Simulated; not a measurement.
# Run report: AlCu3, phonon calculation

System: AlCu3 (Pm-3m, 4 atoms in the cell).
Method: DFT PBEsol, scalar-relativistic, plane waves, PAW, no spin polarisation.

The structure derives from a Materials Project entry. It belongs to a series of runs on one base structure; here: response run with phk6.

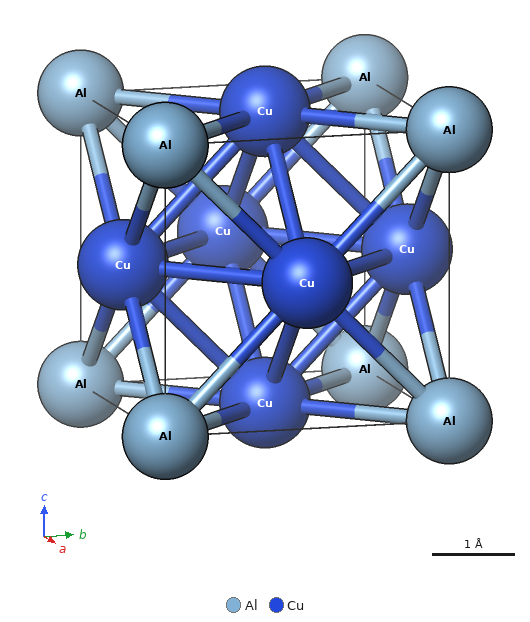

Figure 1. The input geometry (ball-and-stick view of the cell of the calculation, seen slightly off an axis). Near neighbours in the crystal (not all of them lie inside the picture): Al has 12 Cu at 2.57 Å; Cu has 4 Al at 2.57 Å and 8 Cu at 2.57 Å.

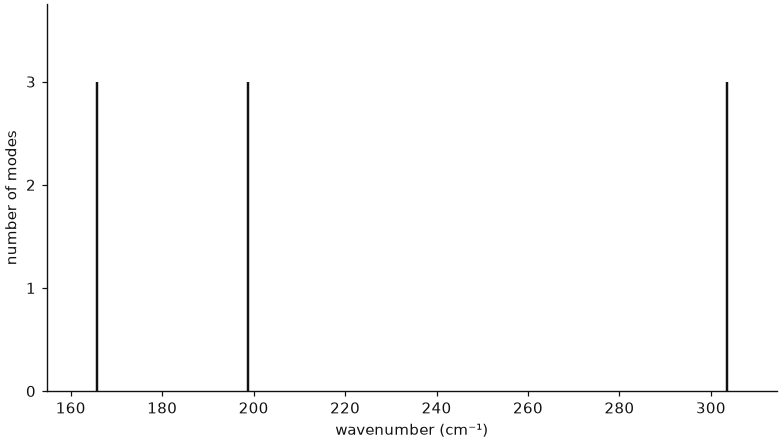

Figure 2. Optical phonons at the zone centre (no LO–TO term); neighbouring modes closer than 3 cm⁻¹ are counted in one stick. 9 modes from 166 to 303 cm⁻¹, none imaginary.

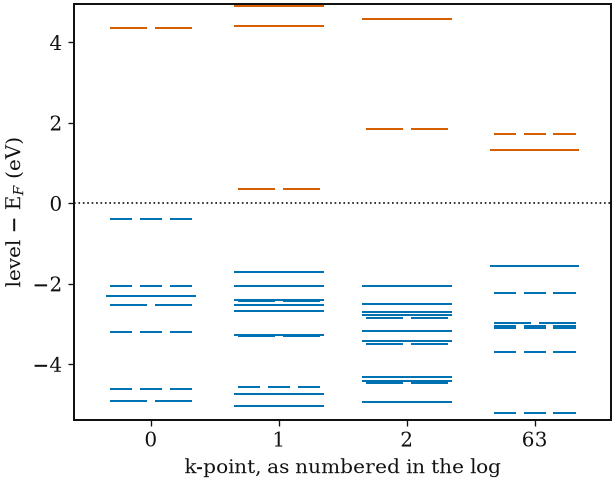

Figure 3. Kohn–Sham levels near the Fermi level (dotted) at the few k-points that the log prints; levels within 0.02 eV of each other stand side by side. The system is metallic on the full mesh.

The input and output of the run follow.

## Input
```yaml
crystal:
  lattice:
    - [3.6324203548, 0.0, 0.0]
    - [0.0, 3.6324203548, 0.0]
    - [0.0, 0.0, 3.6324203548]
  atoms:
    - { symbol: Al, position: [0.0, 0.0, 0.0] }
    - { symbol: Cu, position: [0.5, 0.5, 0.0] }
    - { symbol: Cu, position: [0.5, 0.0, 0.5] }
    - { symbol: Cu, position: [0.0, 0.5, 0.5] }
basis:
  ecutwfc: 420
kpoints:
  mp_grid: { grid: [6, 6, 6] }
hamiltonian:
  xc: pbesol
scf:
  occupations: { method: fermi_dirac, width: 0.15 }
output:
  eigenvalues: true
phonons:
  method: dfpt
```

Launch command:
```bash
dft run input.yaml --threads 1 --pin off --max-ram 3072MiB --backend cpu --events-out ev --progress --plain --runs-dir out
```

## The program's output
```
zone centre: on kpoints.mp_grid the ground state, and the responses unless they are solved on pairs of k-points, stand on 64 of the mesh's 216 k-points, reduced under 8 symmetry operations, with k and −k counted as one. Each operation leaves every solved displacement unchanged or reverses it
Engine: dft, x86_64-unknown-linux-gnu
Pseudopotentials: kind: paw
Pseudopotential: Al, paw, valence charge 3, recommended cutoff 420 eV (normal), Al.paw
Pseudopotential: Cu, paw, valence charge 19, recommended cutoff 420 eV (normal), Cu.paw
Functional definition: PBEsol
  exchange = pbesol_x
  correlation = pbesol_c
Crystal: 4 atoms, lattice volume = 47.928 Å³
Basis set: ecut = 420 eV, 925 PW (Γ), exchange–correlation on 50×50×50 points (8 copies of the dense FFT grid, shifted against one another)
Bands: 36, of which v1, the nominal top of the filled ones, is band 30 counted from 1 (29 counted from 0)
Symmetry: 48 space group operations
k-points: 64 of 216 (irreducible under 8 space group operations)
Non-local potential: Al, projectors of the file, l = 0: 2, l = 1: 2, l = 2: 1
Non-local potential: Cu, projectors of the file, l = 0: 3, l = 1: 2, l = 2: 3, l = 3: 1
PAW form: soft (Blöchl's): semilocal exchange-correlation on the pseudo side does not see the compensation charge
PAW frozen core: Al, regenerated for the run's functional, and the local potential with it (the file was generated under x = pbe(κ = 0.804, μ = 0.2195149727645171), c = pbe(β = 0.06672455060314922))
PAW frozen core: Cu, regenerated for the run's functional, and the local potential with it (the file was generated under x = pbe(κ = 0.804, μ = 0.2195149727645171), c = pbe(β = 0.06672455060314922))
PAW one-centre angular grid: Al, 110 points (default); XC on 64 Gauss nodes
PAW one-centre angular grid: Cu, 590 points (default); XC on 64 Gauss nodes
Initial density: superposition of atomic densities (neutral atoms: chi_scale 0, normalization atom), corrected by the library's trained network
Initial wavefunctions: pseudopotential atomic-orbital guess
Functional: x = pbesol(κ = 0.804, μ = 0.12345679012345678), c = pbesol(β = 0.046)
SCF iter   1: F=—  HF=-20291.702576 eV  |F-HF|=—  |Δ(HF+E_count)|=         —  Δρ=1.34e-2  dr2=4.23e-2  ethr=1.77e-3  ⟨swp⟩=5.4  Hψ=8085  notcnv=0  defer=9
preconditioner: auto → Resta (q_TF=auto, 2.832 Å⁻¹)  ε∞=14.1  [insulator: Δε(μ)=0.528 eV  Ē_g=8.886 eV  σ=0.150 eV  W_gap=0.66  n_scr=18 (ndim 8)  ℏωp=32.2 eV  f_vac=0.000  D(μ)=0.83/eV (n_scr^D=6)  ε∞_Penn≈14.1]
SCF iter   2: F=—  HF=-20291.692510 eV  |F-HF|=—  |Δ(HF+E_count)|=   1.01e-2  Δρ=8.39e-4  dr2=3.03e-4  ethr=7.05e-5  ⟨swp⟩=2.0  Hψ=4029  notcnv=0  defer=11
SCF iter   3: F=—  HF=-20291.692070 eV  |F-HF|=—  |Δ(HF+E_count)|=   4.40e-4  Δρ=1.27e-3  dr2=4.08e-4  ethr=5.05e-7  ⟨swp⟩=2.0  Hψ=4141  notcnv=0  defer=11
SCF iter   4: F=—  HF=-20291.691913 eV  |F-HF|=—  |Δ(HF+E_count)|=   1.57e-4  Δρ=2.17e-4  dr2=2.26e-5  ethr=5.05e-7  ⟨swp⟩=2.8  Hψ=3475  notcnv=0  defer=11
SCF iter   5: F=—  HF=-20291.691912 eV  |F-HF|=—  |Δ(HF+E_count)|=   9.56e-7  Δρ=6.42e-5  dr2=3.69e-6  ethr=3.76e-8  ⟨swp⟩=2.0  Hψ=3371  notcnv=0  defer=11
SCF iter   6: F=—  HF=-20291.691901 eV  |F-HF|=—  |Δ(HF+E_count)|=   1.14e-5  Δρ=1.44e-5  dr2=1.62e-7  ethr=6.14e-9  ⟨swp⟩=2.0  Hψ=3243  notcnv=0  defer=11
SCF iter   7: F=—  HF=-20291.691901 eV  |F-HF|=—  |Δ(HF+E_count)|=   1.10e-7  Δρ=2.63e-6  dr2=2.74e-9  ethr=2.69e-10  ⟨swp⟩=2.0  Hψ=3468  notcnv=0  defer=11
SCF iter   8: F=—  HF=-20291.691901 eV  |F-HF|=—  |Δ(HF+E_count)|=   1.78e-9  Δρ=6.46e-7  dr2=1.66e-10  ethr=4.57e-12  ⟨swp⟩=2.2  Hψ=3691  notcnv=0  defer=11
SCF iter   9: F=-20291.691901 eV  HF=-20291.691901 eV  |F-HF|=1.82e-11  |Δ(HF+E_count)|=  5.46e-11  Δρ=8.44e-8  dr2=1.22e-12  ethr=1.00e-12  ⟨swp⟩=5.4  Hψ=10979  notcnv=0
SCF 1 converged in 9 iterations: F = -20291.691901 eV  dr2 = 1.22e-12
  greatest PAW one-centre occupation: 1.000 electrons in one spin orbital (limit 2), on the Cu atom at site 3 (counted from 0), in its partial waves of l = 0
DFPT response loops at Γ: preconditioner auto → Kerker (q_TF=auto, 2.832 Å⁻¹) (partly filled bands, converged f_vac=0.000); β = 1.00, the filter's whole step (`scf.mixing.beta` (0.50) is not read by the response loops under this deck's `scf.mixing.preconditioner`; to damp them name `kerker` or `kerker_dos`, under which they read `scf.mixing.beta`, and type it under 1.00, their step now; both keys bind the ground state too); Broyden in place of MSR1
SCF converged after 9 iterations
Free energy (F): -20291.691901 eV
Harris-Foulkes:  -20291.691901 eV  (|F-HF|=1.82e-11)
Internal energy: -20291.624137 eV  (E = F + TS)
E sigma→0 (E₀):  -20291.658019 eV
Entropy (-TS):   -0.067764 eV (-16.941 meV/atom)
Fermi energy:    15.441605 eV
--- Per-component energies (eV) ---
  E_band       = -1153.011652
  E_kinetic    = 926.440746
  E_local      = -13909.436022  (includes V_loc(G=0)·N_el)
  E_nonlocal   = 1179.713394
  E_hartree    = 6186.620975
  E_xc         = -309.183483
  E_vxc        = -378.905128  (∫ρ·V_xc dr)
  E_paw        = -5329.440900  (= ΣΔE_a)
  E_vpaw       = -1344.067416  (= ΣTr[D̂ρ^β])
  E_aug_tail   = 0.000716  (compensation charges beyond the density's cutoff)
  E_ewald      = -9036.977310
  E_core_change = 0.637746  (= ΣΔE_core)
  E_smearing   = -0.067764  (= −TS)
  E_closure    = 0.000000  (closes the sum)
  Σ components = -20291.691901   (vs F -20291.691901, Δ=0.00e0)
--- Band table (eV; the first three rows and the last of 64) ---
  k-point 0: bands = ["-97.4445", "-97.4315", "-97.4315", "-55.0084", "-55.0084", "-55.0084", "-54.9900", "-54.9900", "-54.9900", "-54.8649", "-54.8649", "-54.8649", "4.6323", "9.9613", "10.5366", "10.5366", "10.8179", "10.8179", "10.8179", "12.2436", "12.2436", "12.2436", "12.9028", "12.9028", "13.1312", "13.3758", "13.3758", "13.3758", "15.0633", "15.0633", "15.0633", "19.7905", "19.7905", "20.5255", "25.9052", "25.9052"]
  k-point 1: bands = ["-97.4437", "-97.4323", "-97.4316", "-55.0067", "-55.0067", "-55.0064", "-54.9907", "-54.9907", "-54.9902", "-54.8672", "-54.8659", "-54.8659", "4.9554", "10.0066", "10.3960", "10.7071", "10.8634", "10.8634", "10.8802", "12.1473", "12.1473", "12.1798", "12.7692", "12.9032", "13.0155", "13.0155", "13.0406", "13.3760", "13.7295", "15.7868", "15.7868", "19.8522", "20.3369", "22.1708", "24.1927", "24.1927"]
  k-point 2: bands = ["-97.4417", "-97.4343", "-97.4316", "-55.0027", "-55.0027", "-55.0023", "-54.9927", "-54.9927", "-54.9904", "-54.8719", "-54.8680", "-54.8680", "5.8979", "9.1433", "10.4919", "10.9744", "10.9744", "11.0285", "11.1270", "11.9415", "11.9415", "12.0284", "12.2610", "12.5853", "12.5853", "12.6736", "12.7477", "12.9424", "13.3765", "17.2945", "17.2945", "20.0298", "20.7808", "21.5567", "21.5567", "23.1027"]
  k-point 63: bands = ["-97.4359", "-97.4359", "-97.4359", "-55.0244", "-55.0244", "-55.0244", "-54.9661", "-54.9661", "-54.9661", "-54.9321", "-54.8453", "-54.8453", "8.9075", "10.2390", "10.2390", "10.2390", "11.7466", "11.7466", "11.7466", "12.3528", "12.3528", "12.3528", "12.3925", "12.3925", "12.3925", "12.4591", "12.4591", "13.2006", "13.2006", "13.2006", "13.8858", "16.7707", "17.1662", "17.1662", "17.1662", "31.9815"]
--- Phonons (Γ-DFPT): 3 representative perturbations + reference, on 64 of 216 k-points (Σ response iterations 11) ---
  k mesh reduced under 8 symmetry operations, with k and −k counted as one. Each operation leaves every solved displacement unchanged or reverses it
  ASR residual: 2.519e-4 → 0.000e0 eV/Å²; symmetrization residual: 2.630e-6 eV/Å²
  ASR residual per site (eV/Å²): 5.82e-6 2.52e-4 2.52e-4 2.52e-4
  Γ frequencies (cm⁻¹): 0.00 0.00 0.00 165.74 165.74 165.74 198.69 198.69 198.69 303.42 303.42 303.42
  non-analytic LO–TO correction: not included (Born effective charges unavailable; polar crystals: no LO–TO splitting at Γ)
```

## Results in brief

- outcome: converged
- space group (tolerance 0.01 Å): Pm-3m (221)
- electrons treated: 60
- free energy: −20291.6919 eV
- Fermi energy: 15.442 eV
- gap on the k-point mesh: none (metallic)
- hardware: 1 thread of AMD EPYC (Zen 2), 32 GiB of memory available, shared host
- wall time: 39 s
- peak memory: 0.71 GiB

## Remarks

Results for this metal are sensitive to the k-point mesh.
